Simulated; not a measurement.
# C6H5F3Zr: a spread of methods and bases

How do the results and run time of C6H5F3Zr respond when the settings are drawn wide?

The runs use an electronic-structure code, Gaussian basis; the settings change from run to run.

1 further run of the same task is left out (it didn't finish).

## (1) The geometry

An earlier PBE0-D4 in a triple-zeta def2 set relaxation fixed the geometry. Zr takes a core potential in def2 sets; no spin-orbit term is included.

15 atoms, charge 0, spin multiplicity 1.

Atoms are counted from 1 here; the program's logs count them from 0.

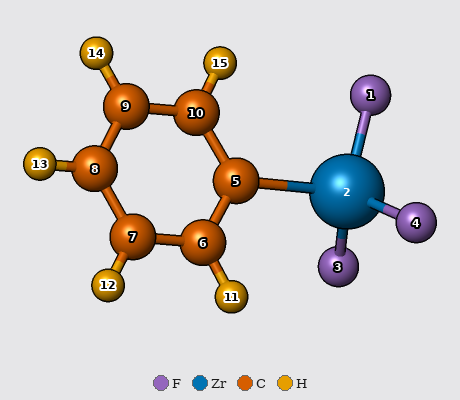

The structure; fluorine purple, zirconium blue, carbon orange, hydrogen amber; atoms are numbered from 1 in the order of the file.

As a file:

```tsv
atom	x (Å)	y (Å)	z (Å)
F1	-3.13767	-1.77395	0.93671
Zr2	-2.51525	-0.80663	-0.57621
F3	-2.41509	-1.88532	-2.13661
F4	-3.54239	0.75514	-0.91453
C5	-0.47357	-0.15656	-0.09696
C6	0.26536	0.59941	-1.01536
C7	1.55606	1.01771	-0.73051
C8	2.13535	0.68570	0.48610
C9	1.42508	-0.06210	1.41393
C10	0.13406	-0.47796	1.12355
H11	-0.16366	0.87410	-1.97675
H12	2.11142	1.60237	-1.45537
H13	3.14455	1.01158	0.71164
H14	1.87858	-0.32073	2.36433
H15	-0.40282	-1.06276	1.86602
```

## (2) wPBEh/def2-mTZVP

Set apart from the defaults: the search for lower states set to full.

Contents of in.yaml:

```yaml
crystal:
  periodic: [false, false, false]
  atoms:
    - {symbol: F, position_ang: [-3.137668, -1.773948, 0.936706]}
    - {symbol: Zr, position_ang: [-2.515251, -0.806625, -0.576210]}
    - {symbol: F, position_ang: [-2.415094, -1.885316, -2.136613]}
    - {symbol: F, position_ang: [-3.542391, 0.755137, -0.914534]}
    - {symbol: C, position_ang: [-0.473569, -0.156563, -0.096956]}
    - {symbol: C, position_ang: [0.265362, 0.599412, -1.015364]}
    - {symbol: C, position_ang: [1.556061, 1.017713, -0.730506]}
    - {symbol: C, position_ang: [2.135349, 0.685703, 0.486100]}
    - {symbol: C, position_ang: [1.425082, -0.062101, 1.413935]}
    - {symbol: C, position_ang: [0.134061, -0.477957, 1.123553]}
    - {symbol: H, position_ang: [-0.163662, 0.874100, -1.976747]}
    - {symbol: H, position_ang: [2.111417, 1.602365, -1.455365]}
    - {symbol: H, position_ang: [3.144552, 1.011576, 0.711640]}
    - {symbol: H, position_ang: [1.878581, -0.320734, 2.364334]}
    - {symbol: H, position_ang: [-0.402822, -1.062762, 1.866016]}
basis:
  gaussian: {orbitals: def2-mTZVP}
hamiltonian: {xc: {name: wPBEh}}
scf: {lower_state_search: full}
```

Launch:

```sh
> dft run in.yaml --threads 4 --pin off --events-out ev --progress --plain --max-ram 66560MiB --backend cpu
```

Output:

```text
Functional definition: wPBEh
  name "wPBEh"
  cite "Heyd, Scuseria & Ernzerhof, J. Chem. Phys. 118, 8207 (2003) doi:10.1063/1.1564060"
  cite "Krukau, Vydrov, Izmaylov & Scuseria, J. Chem. Phys. 125, 224106 (2006) doi:10.1063/1.2404663"
  cite "Heyd & Scuseria, J. Chem. Phys. 120, 7274 (2004) doi:10.1063/1.1668634"
  cite "Ernzerhof & Perdew, J. Chem. Phys. 109, 3313 (1998) doi:10.1063/1.476928"
  cite "Perdew, Burke & Ernzerhof, Phys. Rev. Lett. 77, 3865 (1996) doi:10.1103/PhysRevLett.77.3865"
  parent pbe
  parameter a = 0.25
  parameter omega = 0.11/bohr
  exchange = wpbe_x - a*pbe_x_sr(omega) + a*exact_x_sr(omega)
  correlation = pbe_c
2137 factors; their error is unknown
163 factors; integrals over basis functions are off by at most 8.2e-7 eV
mean field evaluation 1: about -15714.3025 eV, gradient 9.3e1 eV
mean field evaluation 2: about -15541.9025 eV, gradient 2.7e2 eV
mean field evaluation 4: about -15731.4822 eV, gradient 1.4e1 eV
mean field evaluation 8: about -15731.9360 eV, gradient 1.3e-1 eV
mean field evaluation 16: about -15731.9700 eV, gradient 7.8e-4 eV
mean field evaluation 32: about -15664.7174 eV, gradient 9.7e1 eV
mean field evaluation 64: about -15649.1875 eV, gradient 2.1e2 eV
mean field evaluation 96: about -15731.9382 eV, gradient 1.8e-1 eV
mean field -15731.97000643 eV, -578.1392342240 hartree, gradient 5.4e-5 eV, S^2 0.000000; 4 other end points of the search recorded, 0 dependent functions left out
reference -15731.97007526 eV, -578.1392367533 hartree; 40, 40 occupied and 179, 179 virtual orbitals, 2137 factors
Total energy: -15731.97007526 eV, -578.1392367533 hartree
```

Run time: 16 s. Hardware: 4 threads of AMD EPYC 7R13, shared host; peak memory 1.1 GiB.

## (3) PBEsol/def2-mTZVP

Options: atoms shaken by 0.15 Å, D4 dispersion, high accuracy.

Contents of in.yaml:

```yaml
crystal:
  periodic: [false, false, false]
  atoms:
    - {symbol: F, position_ang: [-3.173849, -2.178061, 1.083967]}
    - {symbol: Zr, position_ang: [-2.332115, -0.851663, -0.484906]}
    - {symbol: F, position_ang: [-2.477657, -2.011991, -2.236536]}
    - {symbol: F, position_ang: [-3.523699, 0.541255, -1.000207]}
    - {symbol: C, position_ang: [-0.633869, -0.144161, -0.130929]}
    - {symbol: C, position_ang: [0.439796, 0.640720, -1.112933]}
    - {symbol: C, position_ang: [1.537942, 0.868454, -0.614776]}
    - {symbol: C, position_ang: [1.977906, 0.726584, 0.608667]}
    - {symbol: C, position_ang: [1.585795, -0.072788, 1.352411]}
    - {symbol: C, position_ang: [0.101641, -0.380891, 1.419373]}
    - {symbol: H, position_ang: [0.045213, 0.787100, -1.897859]}
    - {symbol: H, position_ang: [2.040354, 1.249822, -1.372980]}
    - {symbol: H, position_ang: [3.027549, 1.106155, 0.861773]}
    - {symbol: H, position_ang: [1.914019, -0.341512, 2.319578]}
    - {symbol: H, position_ang: [-0.422396, -0.976945, 2.045275]}
basis:
  gaussian: {orbitals: def2-mTZVP}
hamiltonian: {xc: {name: PBEsol}, dispersion: d4}
accuracy: high
output: {forces: true}
```

The command is unchanged.

Output, shortened:

```text
Functional definition: PBEsol
  name "PBEsol"
  cite "Perdew et al., Phys. Rev. Lett. 100, 136406 (2008) doi:10.1103/PhysRevLett.100.136406"
  cite "Perdew, Burke & Ernzerhof, Phys. Rev. Lett. 77, 3865 (1996) doi:10.1103/PhysRevLett.77.3865"
  parent pbesol
[...]
4614 factors; integrals over basis functions are off by at most 7.1e-8 eV
[...]
mean field -15668.38156298 eV, -575.8024020291 hartree, gradient 3.1e-8 eV, S^2 0.000000; 0 other end points of the search recorded, 0 dependent functions left out
[...]
reference -15668.38157123 eV, -575.8024023322 hartree; 40, 40 occupied and 179, 179 virtual orbitals, 4614 factors
Total energy: -15668.54547487 eV, -575.8084256800 hartree
Atom 0 at    -3.173849    -2.178061     1.083967 Å, force     1.481633     2.112944    -1.966648 eV/Å
Atom 1 at    -2.332115    -0.851663    -0.484906 Å, force    -8.668507    -6.738743    -1.422984 eV/Å
[...]
Atom 5 at     0.439796     0.640720    -1.112933 Å, force    -7.320330    -7.258119    11.235282 eV/Å
Atom 6 at     1.537942     0.868454    -0.614776 Å, force     3.412417     2.484686    -0.547283 eV/Å
Atom 7 at     1.977906     0.726584     0.608667 Å, force    11.413668    10.188404    -6.700841 eV/Å
Atom 8 at     1.585795    -0.072788     1.352411 Å, force   -12.081610   -11.686272    13.567623 eV/Å
Atom 9 at     0.101641    -0.380891     1.419373 Å, force     1.893326     2.013071    -9.415056 eV/Å
Atom 10 at     0.045213     0.787100    -1.897859 Å, force    -4.587497     2.178845   -11.370226 eV/Å
Atom 11 at     2.040354     1.249822    -1.372980 Å, force     4.065094     2.684300    -2.979801 eV/Å
Atom 12 at     3.027549     1.106155     0.861773 Å, force    -0.882085    -0.000162    -0.686192 eV/Å
Atom 13 at     1.914019    -0.341512     2.319578 Å, force     1.544793    -0.183560     1.203282 eV/Å
Atom 14 at    -0.422396    -0.976945     2.045275 Å, force    -1.535048    -1.950492     2.644918 eV/Å
Dipole moment:     1.515611     0.779181     0.385386 e Å
```

Wall time 15 s (4 threads of AMD EPYC 7R13, shared host); peak memory 1.4 GiB.

Largest force 21.601 eV/Å, dipole 8.39 D.

## (4) r2SCAN0/def2-TZVPP

Set apart from the defaults: atoms shaken by 0.15 Å, D4 dispersion.

Contents of in.yaml:

```yaml
crystal:
  periodic: [false, false, false]
  atoms:
    - {symbol: F, position_ang: [-3.164437, -2.122332, 1.048834]}
    - {symbol: Zr, position_ang: [-2.765076, -0.718964, -0.632767]}
    - {symbol: F, position_ang: [-2.621219, -1.662713, -1.995067]}
    - {symbol: F, position_ang: [-3.463541, 0.876561, -0.728200]}
    - {symbol: C, position_ang: [-0.613676, -0.131947, 0.038786]}
    - {symbol: C, position_ang: [0.225832, 0.621621, -0.896690]}
    - {symbol: C, position_ang: [1.616536, 1.022232, -0.800573]}
    - {symbol: C, position_ang: [2.037728, 0.635654, 0.422273]}
    - {symbol: C, position_ang: [1.122186, -0.181151, 1.472438]}
    - {symbol: C, position_ang: [0.113386, -0.522389, 1.036296]}
    - {symbol: H, position_ang: [-0.017674, 0.752206, -1.664487]}
    - {symbol: H, position_ang: [2.023278, 1.462252, -1.496320]}
    - {symbol: H, position_ang: [3.283238, 1.073956, 0.614217]}
    - {symbol: H, position_ang: [2.092923, -0.248322, 2.466262]}
    - {symbol: H, position_ang: [-0.197358, -0.838433, 1.670363]}
basis:
  gaussian: {orbitals: def2-TZVPP}
hamiltonian: {xc: {name: r2SCAN0}, dispersion: d4}
```

Launch:

```sh
> dft run in.yaml --threads 4 --pin off --events-out ev --progress --plain --max-ram 66560MiB --backend cuda --devices 0, --max-vram 37GiB
```

Output, shortened:

```text
Functional definition: r2SCAN0
  name "r2SCAN0"
  cite "Bursch, Neugebauer, Ehlert & Grimme, J. Chem. Phys. 156, 134105 (2022) doi:10.1063/5.0086040"
  cite "Furness, Kaplan, Ning, Perdew & Sun, J. Phys. Chem. Lett. 11, 8208 (2020) doi:10.1021/acs.jpclett.0c02405"
  cite "Furness, Kaplan, Ning, Perdew & Sun, J. Phys. Chem. Lett. 11, 9248 (2020) doi:10.1021/acs.jpclett.0c03077"
  parent r2scan
[...]
2233 factors; their error is unknown
[...]
mean field -15723.03538960 eV, -577.8108931117 hartree, gradient 1.4e-5 eV, S^2 0.000000; 0 other end points of the search recorded, 0 dependent functions left out
reference -15723.03541202 eV, -577.8108939355 hartree; 40, 40 occupied and 365, 365 virtual orbitals, 2233 factors
Total energy: -15723.17654469 eV, -577.8160804654 hartree
```

It took 4.4 s on 1 × H100 (card shared with other runs) with 4 threads of AMD EPYC 7R13, shared host; peak host memory 0.95 GiB.

## (5) r2SCAN0/def2-TZVP

This run has D4 dispersion, high accuracy, the search for lower states set to full.

Contents of in.yaml:

```yaml
crystal:
  periodic: [false, false, false]
  atoms:
    - {symbol: F, position_ang: [-3.137668, -1.773948, 0.936706]}
    - {symbol: Zr, position_ang: [-2.515251, -0.806625, -0.576210]}
    - {symbol: F, position_ang: [-2.415094, -1.885316, -2.136613]}
    - {symbol: F, position_ang: [-3.542391, 0.755137, -0.914534]}
    - {symbol: C, position_ang: [-0.473569, -0.156563, -0.096956]}
    - {symbol: C, position_ang: [0.265362, 0.599412, -1.015364]}
    - {symbol: C, position_ang: [1.556061, 1.017713, -0.730506]}
    - {symbol: C, position_ang: [2.135349, 0.685703, 0.486100]}
    - {symbol: C, position_ang: [1.425082, -0.062101, 1.413935]}
    - {symbol: C, position_ang: [0.134061, -0.477957, 1.123553]}
    - {symbol: H, position_ang: [-0.163662, 0.874100, -1.976747]}
    - {symbol: H, position_ang: [2.111417, 1.602365, -1.455365]}
    - {symbol: H, position_ang: [3.144552, 1.011576, 0.711640]}
    - {symbol: H, position_ang: [1.878581, -0.320734, 2.364334]}
    - {symbol: H, position_ang: [-0.402822, -1.062762, 1.866016]}
basis:
  gaussian: {orbitals: def2-TZVP}
hamiltonian: {xc: {name: r2SCAN0}, dispersion: d4}
accuracy: high
scf: {lower_state_search: full}
output: {forces: true}
```

Same command.

Output, shortened:

```text
Functional definition: r2SCAN0
  name "r2SCAN0"
  cite "Bursch, Neugebauer, Ehlert & Grimme, J. Chem. Phys. 156, 134105 (2022) doi:10.1063/5.0086040"
  cite "Furness, Kaplan, Ning, Perdew & Sun, J. Phys. Chem. Lett. 11, 8208 (2020) doi:10.1021/acs.jpclett.0c02405"
  cite "Furness, Kaplan, Ning, Perdew & Sun, J. Phys. Chem. Lett. 11, 9248 (2020) doi:10.1021/acs.jpclett.0c03077"
  parent r2scan
[...]
6329 factors; integrals over basis functions are off by at most 1.5e-7 eV
[...]
mean field -15738.21639160 eV, -578.3687846450 hartree, gradient 3.7e-8 eV, S^2 0.000000; 4 other end points of the search recorded, 0 dependent functions left out
[...]
reference -15738.21639354 eV, -578.3687847162 hartree; 40, 40 occupied and 309, 309 virtual orbitals, 6329 factors
Total energy: -15738.35686307 eV, -578.3739468763 hartree
[...]
Atom 5 at     0.265362     0.599412    -1.015364 Å, force     0.023363     0.002385     0.012148 eV/Å
Atom 6 at     1.556061     1.017713    -0.730506 Å, force    -0.003944    -0.003813     0.005077 eV/Å
Atom 7 at     2.135349     0.685703     0.486100 Å, force    -0.018615    -0.005982    -0.002280 eV/Å
Atom 8 at     1.425082    -0.062101     1.413935 Å, force     0.000386     0.003859    -0.007006 eV/Å
Atom 9 at     0.134061    -0.477957     1.123553 Å, force     0.022502     0.009194    -0.001017 eV/Å
Atom 10 at    -0.163662     0.874100    -1.976747 Å, force     0.055647    -0.037857     0.130937 eV/Å
Atom 11 at     2.111417     1.602365    -1.455365 Å, force    -0.081143    -0.086452     0.107760 eV/Å
Atom 12 at     3.144552     1.011576     0.711640 Å, force    -0.149264    -0.048364    -0.033526 eV/Å
Atom 13 at     1.878581    -0.320734     2.364334 Å, force    -0.065920     0.038604    -0.140898 eV/Å
Atom 14 at    -0.402822    -1.062762     1.866016 Å, force     0.073617     0.081126    -0.103050 eV/Å
Dipole moment:     0.428291     0.131302     0.112401 e Å
```

Run time: 15 s. Hardware: 1 × H100 (card shared with other runs) with 4 threads of AMD EPYC 7R13, shared host; peak host memory 1.7 GiB.

Largest force 0.160 eV/Å, dipole 2.22 D.

[end of part 1 of 2]
